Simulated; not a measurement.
# The crystal structure of IrCl₃

IrCl₃, monoclinic, space group C2/c (No. 15), a = 7.156 Å, b = 9.841 Å, c = 11.019 Å and β = 108.9°. This is the relaxed structure, by PBEsol.

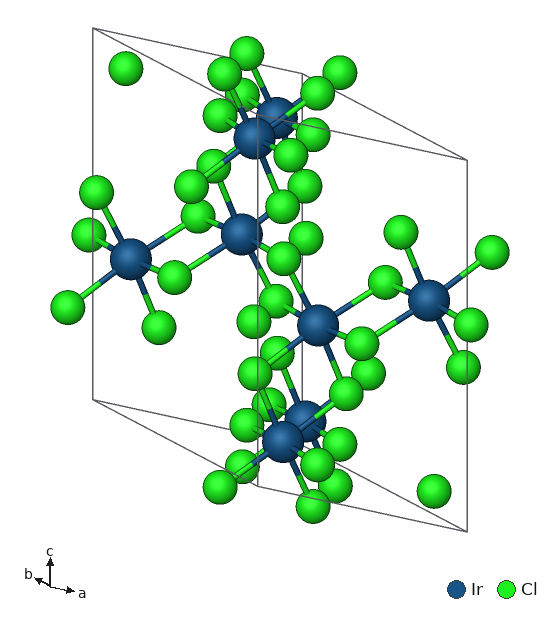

Thin lines mark the conventional cell. Atoms beyond the cell are drawn where they complete the neighbours of those inside.

Each Ir has six Cl neighbours, 2.34 Å away, at the corners of an octahedron. The IrCl₆ octahedra share edges with one another. Each Cl is bound to two Ir. The bonds link all atoms into one three-dimensional net.

With 8 formula units in a cell of 734.3 Å³ the density is 5.40 g/cm³. The structure is taken as given: this run doesn't tell whether it is the form that the compound takes at room conditions.

Run time: 73 s on 4 threads of Arm Neoverse V1, shared host (cell relaxation, PBEsol, IrCl3, 16 atoms, k-mesh 5×5×3, cutoff 420 eV).
